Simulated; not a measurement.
# Geometry relaxation of Si$_{17}$CO$_{36}$ (part 1 of 5)

The run: geometry relaxation of Si$_{17}$CO$_{36}$ (defect cell, 54 atoms in the cell). Method and program: DFT, PBE, plane-wave PAW, default files, scalar-relativistic, frozen cores, no spin polarisation.

The structure derives from an entry of the Crystallography Open Database. It belongs to a series of runs on one base structure; here: C on a Si site, charge +0, ions relaxed.

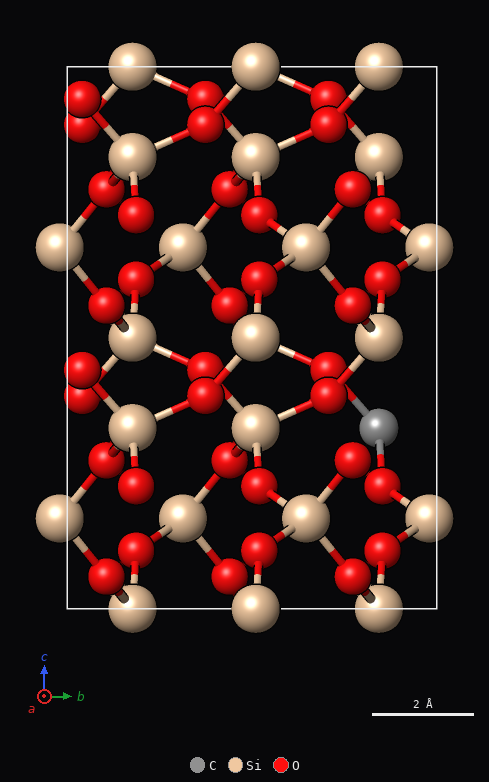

Figure 1. The starting structure (ball-and-stick view of the cell of the calculation, along the a axis). Near neighbours in the crystal (not all of them lie inside the picture): C has 4 O at 1.61 Å; Si has 4 O at 1.61 Å; O has 1 C at 1.61 Å and 1 Si at 1.61 Å; O has 2 Si at 1.61 Å.

## The input
```yaml
crystal:
  lattice:
    - [7.37454, 4.2576926541, 0.0]
    - [-7.37454, 4.2576926541, 0.0]
    - [0.0, 0.0, 10.8168]
  atoms:
    - { symbol: C, position: [0.1565766667, 0.8434233333, 0.3333333334] }
    - { symbol: Si, position: [0.1565766667, 0.8434233333, 0.8333333334] }
    - { symbol: Si, position: [0.48991, 0.51009, 0.3333333334] }
    - { symbol: Si, position: [0.48991, 0.51009, 0.8333333334] }
    - { symbol: Si, position: [0.8232433333, 0.1767566667, 0.3333333334] }
    - { symbol: Si, position: [0.8232433333, 0.1767566667, 0.8333333334] }
    - { symbol: Si, position: [0.1565766667, 0.3131533333, 0.1666666666] }
    - { symbol: Si, position: [0.1565766667, 0.3131533333, 0.6666666666] }
    - { symbol: Si, position: [0.48991, 0.97982, 0.1666666666] }
    - { symbol: Si, position: [0.48991, 0.97982, 0.6666666666] }
    - { symbol: Si, position: [0.8232433333, 0.6464866667, 0.1666666666] }
    - { symbol: Si, position: [0.8232433333, 0.6464866667, 0.6666666666] }
    - { symbol: Si, position: [0.3535133333, 0.1767566667, 0.0] }
    - { symbol: Si, position: [0.3535133333, 0.1767566667, 0.5] }
    - { symbol: Si, position: [0.6868466667, 0.8434233333, 0.0] }
    - { symbol: Si, position: [0.6868466667, 0.8434233333, 0.5] }
    - { symbol: Si, position: [0.02018, 0.51009, 0.0] }
    - { symbol: Si, position: [0.02018, 0.51009, 0.5] }
    - { symbol: O, position: [0.22704, 0.04054, 0.39279] }
    - { symbol: O, position: [0.22704, 0.04054, 0.89279] }
    - { symbol: O, position: [0.5603733333, 0.7072066667, 0.39279] }
    - { symbol: O, position: [0.5603733333, 0.7072066667, 0.89279] }
    - { symbol: O, position: [0.8937066667, 0.3738733333, 0.39279] }
    - { symbol: O, position: [0.8937066667, 0.3738733333, 0.89279] }
    - { symbol: O, position: [0.2927933333, 0.8531666667, 0.2261233334] }
    - { symbol: O, position: [0.2927933333, 0.8531666667, 0.7261233334] }
    - { symbol: O, position: [0.6261266667, 0.5198333333, 0.2261233334] }
    - { symbol: O, position: [0.6261266667, 0.5198333333, 0.7261233334] }
    - { symbol: O, position: [0.95946, 0.1865, 0.2261233334] }
    - { symbol: O, position: [0.95946, 0.1865, 0.7261233334] }
    - { symbol: O, position: [0.4801666667, 0.1062933333, 0.0594566666] }
    - { symbol: O, position: [0.4801666667, 0.1062933333, 0.5594566666] }
    - { symbol: O, position: [0.8135, 0.77296, 0.0594566666] }
    - { symbol: O, position: [0.8135, 0.77296, 0.5594566666] }
    - { symbol: O, position: [0.1468333333, 0.4396266667, 0.0594566666] }
    - { symbol: O, position: [0.1468333333, 0.4396266667, 0.5594566666] }
    - { symbol: O, position: [0.22704, 0.1865, 0.10721] }
    - { symbol: O, position: [0.22704, 0.1865, 0.60721] }
    - { symbol: O, position: [0.5603733333, 0.8531666667, 0.10721] }
    - { symbol: O, position: [0.5603733333, 0.8531666667, 0.60721] }
    - { symbol: O, position: [0.8937066667, 0.5198333333, 0.10721] }
    - { symbol: O, position: [0.8937066667, 0.5198333333, 0.60721] }
    - { symbol: O, position: [0.2927933333, 0.4396266667, 0.2738766666] }
    - { symbol: O, position: [0.2927933333, 0.4396266667, 0.7738766666] }
    - { symbol: O, position: [0.6261266667, 0.1062933333, 0.2738766666] }
    - { symbol: O, position: [0.6261266667, 0.1062933333, 0.7738766666] }
    - { symbol: O, position: [0.95946, 0.77296, 0.2738766666] }
    - { symbol: O, position: [0.95946, 0.77296, 0.7738766666] }
    - { symbol: O, position: [0.4801666667, 0.3738733333, 0.4405433334] }
    - { symbol: O, position: [0.4801666667, 0.3738733333, 0.9405433334] }
    - { symbol: O, position: [0.8135, 0.04054, 0.4405433334] }
    - { symbol: O, position: [0.8135, 0.04054, 0.9405433334] }
    - { symbol: O, position: [0.1468333333, 0.7072066667, 0.4405433334] }
    - { symbol: O, position: [0.1468333333, 0.7072066667, 0.9405433334] }
kpoints:
  mp_grid: { grid: [3, 3, 2] }
scf:
  occupations: { method: fermi_dirac, width: 0.01 }
hamiltonian:
  xc: pbe
  pseudopotentials: { kind: paw, frozen_core: stored }
output:
  forces: true
  stress: true
  populations: true
  efg: { quadrupole_moments_barn: { O: -0.02558 } }
  write_density: true
  write_potential: true
  elf: true
  volumetric_format: npy
relax:
  f_tol: 0.02
  max_steps: 50
```

Hardware: 4 threads of AMD EPYC (Zen 5), 64 GiB of memory available, shared host.

Run as:
```bash
dft run input.yaml --threads 4 --pin off --max-ram 8192MiB --backend cpu --events-out ev --progress --plain --runs-dir out
```

## The program's output
```
Warning: output.stress: scf.convergence.dr2_threshold = 1e-7 eV (the SCF's general default) is looser than the 5.4e-9 eV advised for a printed stress (1e-10 eV for each atom of the cell: 54). What an SCF threshold leaves in a stress goes as its square root, and in the free energy as the threshold itself, and one threshold admits the most on a small cell: of the crystals measured, under no hybrid functional and no lock of the moments, on runs that ended without the residual-converged pass, on stresses that held no estimate of that error, the worst erred by over 100 MPa in a component at 1e-7 eV an atom and by under 5 at 1e-10. Every solve of this run answers to scf.convergence.dr2_threshold, and the tensor of one is reported: a single SCF on the reported geometry and on this run's grids (its basis.xc_grid and basis.ecutrho_ratio typed), with scf.convergence.dr2_threshold at 5.4e-9 eV or tighter, prints it and tightens no other solve. Else set scf.convergence.dr2_threshold to 5.4e-9 eV or tighter. The threshold is an SCF's pass mark: one that does not reach it within its budget of iterations ends unconverged, or closes short of it on a stop that the run arms, and scf.convergence.dr2_threshold's page says what that costs each kind of run
Engine: dft, x86_64-unknown-linux-gnu
Pseudopotentials: kind: paw
Pseudopotential: C, paw, valence charge 4, recommended cutoff 420 eV (normal), C.paw
Pseudopotential: Si, paw, valence charge 4, recommended cutoff 420 eV (normal), Si.paw
Pseudopotential: O, paw, valence charge 6, recommended cutoff 420 eV (normal), O.paw
Functional definition: PBE
  parameter kappa = 0.804
  parameter beta = 0.06672455060314922
  exchange = pbe_x(kappa = kappa, mu = beta*pi^2/3)
  correlation = pbe_c(beta = beta)
Crystal: 54 atoms, lattice volume = 679.263 Å³
Basis set: ecut = 420 eV, 13303 PW (Γ), exchange–correlation on 120×120×150 points (8 copies of the dense FFT grid, shifted against one another)
Bands: 198, of which v1, the nominal top of the filled ones, is band 144 counted from 1 (143 counted from 0)
Symmetry: 2 space group operations
Space group: C2 (ITA 5), of the structure as read, at distance tolerance 8.8e-5 Å
k-points: 8 of 18 (time reversal used)
Non-local potential: C, projectors of the file, l = 0: 2, l = 1: 2, l = 2: 1
Non-local potential: Si, projectors of the file, l = 0: 2, l = 1: 2, l = 2: 2
Non-local potential: O, projectors of the file, l = 0: 2, l = 1: 2, l = 2: 1
PAW form: soft (Blöchl's): semilocal exchange-correlation on the pseudo side does not see the compensation charge
PAW one-centre angular grid: C, 110 points (default); XC on 64 Gauss nodes
PAW one-centre angular grid: Si, 110 points (default); XC on 64 Gauss nodes
PAW one-centre angular grid: O, 110 points (default); XC on 64 Gauss nodes
Initial density: superposition of atomic densities (neutral atoms: chi_scale 0, normalization atom), corrected by the library's trained network
Initial wavefunctions: pseudopotential atomic-orbital guess
Functional: x = pbe(κ = 0.804, μ = 0.2195149727645171), c = pbe(β = 0.06672455060314922)
SCF iter   1: F=—  HF=-31538.461785 eV  |F-HF|=—  |Δ(HF+E_count)|=         —  Δρ=2.29e-3  dr2=5.65e-2  ethr=1.77e-3  ⟨swp⟩=6.0  Hψ=6957  notcnv=0  defer=230
preconditioner: auto → Resta (q_TF=auto, 2.365 Å⁻¹)  ε∞=3.1  [insulator: Δε(μ)=4.571 eV  Ē_g=16.742 eV  σ=0.010 eV  W_gap=1.00  n_scr=158 (ndim 8)  ℏωp=24.2 eV  f_vac=0.117  D(μ)=0.00/eV (n_scr^D=0)  ε∞_Penn≈3.1]
SCF iter   2: F=—  HF=-31538.467410 eV  |F-HF|=—  |Δ(HF+E_count)|=   5.63e-3  Δρ=1.13e-3  dr2=1.13e-2  ethr=1.96e-5  ⟨swp⟩=3.0  Hψ=2770  notcnv=0  defer=388
SCF iter   3: F=—  HF=-31538.467405 eV  |F-HF|=—  |Δ(HF+E_count)|=   4.97e-6  Δρ=4.41e-4  dr2=1.66e-3  ethr=3.93e-6  ⟨swp⟩=2.0  Hψ=2104  notcnv=0  defer=388
SCF iter   4: F=—  HF=-31538.465735 eV  |F-HF|=—  |Δ(HF+E_count)|=   1.67e-3  Δρ=1.99e-4  dr2=2.69e-4  ethr=5.75e-7  ⟨swp⟩=2.0  Hψ=2258  notcnv=0  defer=388
SCF iter   5: F=—  HF=-31538.465700 eV  |F-HF|=—  |Δ(HF+E_count)|=   3.45e-5  Δρ=6.74e-5  dr2=2.57e-5  ethr=9.35e-8  ⟨swp⟩=2.0  Hψ=2216  notcnv=0  defer=388
SCF iter   6: F=—  HF=-31538.465711 eV  |F-HF|=—  |Δ(HF+E_count)|=   1.11e-5  Δρ=5.17e-5  dr2=1.45e-5  ethr=3.47e-9  ⟨swp⟩=11.0  Hψ=13090  notcnv=0
SCF iter   7: F=-31538.465709 eV  HF=-31538.465709 eV  |F-HF|=3.94e-7  |Δ(HF+E_count)|=   2.25e-6  Δρ=8.67e-6  dr2=4.40e-7  ethr=3.47e-9  ⟨swp⟩=10.0  Hψ=12311  notcnv=0
SCF 1 converged in 7 iterations: F = -31538.465709 eV  dr2 = 4.40e-7
  greatest PAW one-centre occupation: 0.863 electrons in one spin orbital (limit 2), on the O atom at site 48 (counted from 0), in its partial waves of l = 0
relax step   1: F+E_penalty+E_count = -31538.46570950 eV  Δ(F+E_penalty+E_count) = +0.000e0 eV  max|allowed force component| = 4.608e0 eV/Å  Δτ_max = 0.0000 Å  (7 SCF iters, dr2 threshold 1.00e-5 eV, accepted)
Initial density: handed on by an earlier stage of this run
Initial wavefunctions: those handed on with the density
iter 1 solved again at ethr=3.35e-4 eV; its pass at ethr=3.10e-3 eV (dr2=9.65e-1 eV) is discarded
SCF iter   1: F=—  HF=-31541.088143 eV  |F-HF|=—  |Δ(HF+E_count)|=         —  Δρ=1.78e-2  dr2=9.72e-1  ethr=3.35e-4  ⟨swp⟩=1.1  Hψ=5590  notcnv=0  defer=381
preconditioner: auto → Resta (q_TF=auto, 2.365 Å⁻¹)  ε∞=3.1  [insulator: Δε(μ)=5.736 eV  Ē_g=16.801 eV  σ=0.010 eV  W_gap=1.00  n_scr=158 (ndim 8)  ℏωp=24.2 eV  f_vac=0.116  D(μ)=0.00/eV (n_scr^D=0)  ε∞_Penn≈3.1]
SCF iter   2: F=—  HF=-31540.893545 eV  |F-HF|=—  |Δ(HF+E_count)|=   1.95e-1  Δρ=7.38e-3  dr2=1.27e-1  ethr=3.35e-4  ⟨swp⟩=3.0  Hψ=2456  notcnv=0  defer=381
SCF iter   3: F=—  HF=-31540.891753 eV  |F-HF|=—  |Δ(HF+E_count)|=   1.79e-3  Δρ=2.37e-3  dr2=1.69e-2  ethr=4.42e-5  ⟨swp⟩=3.1  Hψ=2672  notcnv=0  defer=377
SCF iter   4: F=—  HF=-31540.891392 eV  |F-HF|=—  |Δ(HF+E_count)|=   3.61e-4  Δρ=6.59e-4  dr2=2.22e-3  ethr=5.85e-6  ⟨swp⟩=3.0  Hψ=2538  notcnv=0  defer=377
SCF iter   5: F=—  HF=-31540.891493 eV  |F-HF|=—  |Δ(HF+E_count)|=   1.01e-4  Δρ=1.90e-4  dr2=2.15e-4  ethr=7.70e-7  ⟨swp⟩=2.0  Hψ=2554  notcnv=0  defer=377
SCF iter   6: F=—  HF=-31540.891551 eV  |F-HF|=—  |Δ(HF+E_count)|=   5.78e-5  Δρ=1.05e-4  dr2=5.98e-5  ethr=3.47e-8  ⟨swp⟩=9.6  Hψ=12352  notcnv=0
SCF iter   7: F=-31540.891547 eV  HF=-31540.891545 eV  |F-HF|=1.59e-6  |Δ(HF+E_count)|=   5.44e-6  Δρ=2.75e-5  dr2=4.38e-6  ethr=2.08e-8  ⟨swp⟩=11.0  Hψ=14072  notcnv=0
SCF 2 converged in 7 iterations: F = -31540.891547 eV  dr2 = 4.38e-6
[... from here on the iterations of each SCF are left out, up to the last one ...]
relax step   2: F+E_penalty+E_count = -31540.89154666 eV  Δ(F+E_penalty+E_count) = -2.426e0 eV  max|allowed force component| = 2.368e0 eV/Å  Δτ_max = 0.1389 Å  (7 SCF iters, dr2 threshold 1.00e-4 eV, accepted)
[... from here on the SCF iterations and repeated set-up lines of each step are left out, up to the last step ...]
SCF 3 converged in 7 iterations: F = -31541.197745 eV  dr2 = 4.66e-6
relax step   3: F+E_penalty+E_count = -31541.19774468 eV  Δ(F+E_penalty+E_count) = -3.062e-1 eV  max|allowed force component| = 3.057e0 eV/Å  Δτ_max = 0.1650 Å  (7 SCF iters, dr2 threshold 1.00e-4 eV, accepted)
SCF 4 converged in 7 iterations: F = -31541.222420 eV  dr2 = 6.64e-6
relax step   4: F+E_penalty+E_count = -31541.22241983 eV  Δ(F+E_penalty+E_count) = -2.468e-2 eV  max|allowed force component| = 1.258e0 eV/Å  Δτ_max = 0.2000 Å  (7 SCF iters, dr2 threshold 1.00e-4 eV, accepted)
SCF 5 converged in 6 iterations: F = -31541.743985 eV  dr2 = 2.58e-5
relax step   5: F+E_penalty+E_count = -31541.74398513 eV  Δ(F+E_penalty+E_count) = -5.216e-1 eV  max|allowed force component| = 7.384e-2 eV/Å  Δτ_max = 0.1431 Å  (6 SCF iters, dr2 threshold 1.00e-4 eV, accepted)
SCF 6 converged in 7 iterations: F = -31541.746101 eV  dr2 = 2.20e-8
relax step   6: F+E_penalty+E_count = -31541.74610099 eV  Δ(F+E_penalty+E_count) = -2.116e-3 eV  max|allowed force component| = 2.608e-2 eV/Å  Δτ_max = 0.0135 Å  (7 SCF iters, accepted)
SCF iter   1: F=—  HF=-31541.747829 eV  |F-HF|=—  |Δ(HF+E_count)|=         —  Δρ=3.16e-4  dr2=3.79e-4  ethr=1.27e-6  ⟨swp⟩=2.4  Hψ=3096  notcnv=0  defer=382
preconditioner: auto → Resta (q_TF=auto, 2.365 Å⁻¹)  ε∞=3.1  [insulator: Δε(μ)=5.675 eV  Ē_g=16.791 eV  σ=0.010 eV  W_gap=1.00  n_scr=158 (ndim 8)  ℏωp=24.2 eV  f_vac=0.111  D(μ)=0.00/eV (n_scr^D=0)  ε∞_Penn≈3.1]
SCF iter   2: F=—  HF=-31541.747737 eV  |F-HF|=—  |Δ(HF+E_count)|=   9.13e-5  Δρ=1.59e-4  dr2=9.69e-5  ethr=1.31e-7  ⟨swp⟩=2.8  Hψ=2881  notcnv=0  defer=382
SCF iter   3: F=—  HF=-31541.746344 eV  |F-HF|=—  |Δ(HF+E_count)|=   1.39e-3  Δρ=5.69e-5  dr2=1.42e-5  ethr=3.36e-8  ⟨swp⟩=2.0  Hψ=2354  notcnv=0  defer=382
SCF iter   4: F=—  HF=-31541.746341 eV  |F-HF|=—  |Δ(HF+E_count)|=   3.38e-6  Δρ=1.23e-5  dr2=5.82e-7  ethr=4.94e-9  ⟨swp⟩=2.0  Hψ=2354  notcnv=0  defer=382
SCF iter   5: F=—  HF=-31541.746341 eV  |F-HF|=—  |Δ(HF+E_count)|=   1.88e-7  Δρ=4.58e-6  dr2=1.03e-7  ethr=3.47e-11  ⟨swp⟩=9.0  Hψ=10233  notcnv=0
SCF iter   6: F=-31541.746341 eV  HF=-31541.746341 eV  |F-HF|=3.19e-9  |Δ(HF+E_count)|=   1.47e-8  Δρ=1.42e-6  dr2=1.02e-8  ethr=3.47e-11  ⟨swp⟩=9.0  Hψ=10074  notcnv=0
SCF 7 converged in 6 iterations: F = -31541.746341 eV  dr2 = 1.02e-8
relax step   7: F+E_penalty+E_count = -31541.74634076 eV  Δ(F+E_penalty+E_count) = -2.398e-4 eV  max|allowed force component| = 1.278e-2 eV/Å  Δτ_max = 0.0034 Å  (6 SCF iters, accepted)
```

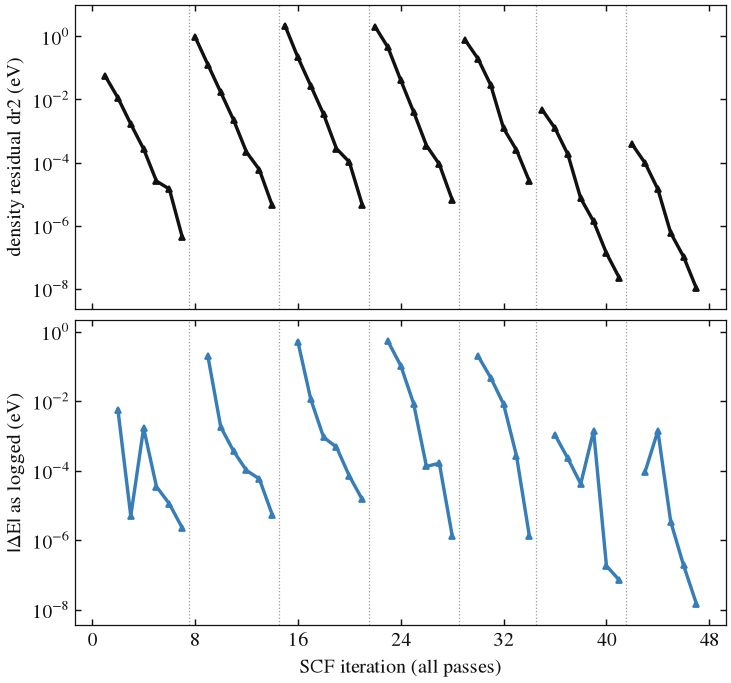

Figure 2. Convergence of the self-consistent field: density residual dr2 and size of the energy change against the SCF iteration. The dotted lines part the SCF passes of the relaxation: geometry steps, rejected trials and re-solves on a re-selected basis. The 7 passes take 6 to 7 iterations each, 47 in all.

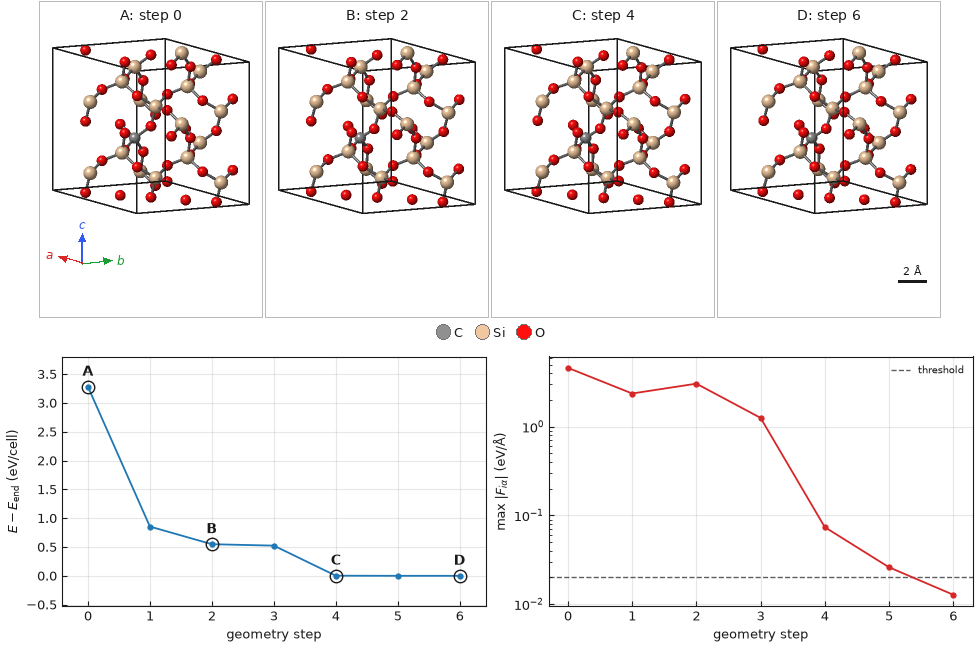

Figure 3. Frames of the relaxation (ball-and-stick view of the cell of the calculation (origin shifted), seen at an oblique angle) above the curves, on which the letters mark them (the first geometry is step 0 here and step 1 in the log).

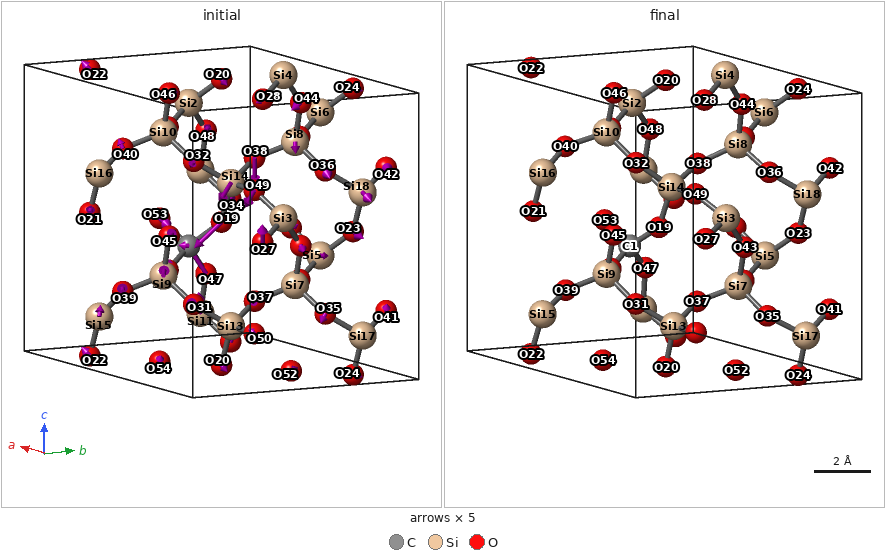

Figure 4. Before (left) and after (right) the relaxation, at one scale (ball-and-stick view of the cell of the calculation (origin shifted), seen at an oblique angle). The pink arrows give the displacements, magnified 5 times. Over 6 geometry steps the energy falls by 3.281 eV per cell of the calculation. The largest force component goes from 4.6 to 0.013 eV/Å. The largest moves, 0.28 Å, are those of O19 and O47. By element the largest moves are O 0.28 Å, Si 0.19 Å, C 0.08 Å. The lattice vectors keep their values. Among the contacts that change: C1–O19 1.607 → 1.397 Å, C1–O25 1.613 → 1.407 Å, Si11–O47 1.613 → 1.651 Å, Si11–O33 1.613 → 1.637 Å. Among the angles that change: C1–O25–Si9 143.6° → 139.3°, Si4–O22–Si15 143.6° → 147.8°, Si2–O26–Si10 143.6° → 139.4°. (Atoms are counted from 1 in the order of the input.)

```
NSCF: frozen V_eff on 8 k-points
the band table was solved once a step of the walk had ended and its energy, with any forces and stress, was formed, with the checks that follow a solve (8486 applications of the Hamiltonian). They found nothing against the state; the energy, forces and stress were not computed again (output.eigenvalues in the input reference)
SCF converged after 6 iterations
Free energy (F): -31541.746341 eV
Harris-Foulkes:  -31541.746341 eV  (|F-HF|=3.19e-9)
Internal energy: -31541.746341 eV  (E = F + TS)
E sigma→0 (E₀):  -31541.746341 eV
Fermi energy:    5.428591 eV
--- Per-component energies (eV) ---
  E_band       = -1264.733845
  E_kinetic    = 7266.330303
  E_local      = -17864.181618  (includes V_loc(G=0)·N_el)
  E_nonlocal   = 2159.783485
  E_hartree    = 6410.588500
  E_xc         = -3661.422553
  E_vxc        = -4270.051677  (∫ρ·V_xc dr)
  E_paw        = -14544.382456  (= ΣΔE_a)
  E_vpaw       = -1377.882943  (= ΣTr[D̂ρ^β])
  E_aug_tail   = 0.093018  (compensation charges beyond the density's cutoff)
  E_ewald      = -11308.555021
  E_smearing   = -0.000000  (= −TS)
  E_closure    = -0.000000  (closes the sum)
  Σ components = -31541.746341   (vs F -31541.746341, Δ=0.00e0)
```

The run behind this (54 atoms in its input) took 87 s on 4 threads of AMD EPYC 9R45 (Zen 5). The machine was shared, and the program was a development build.
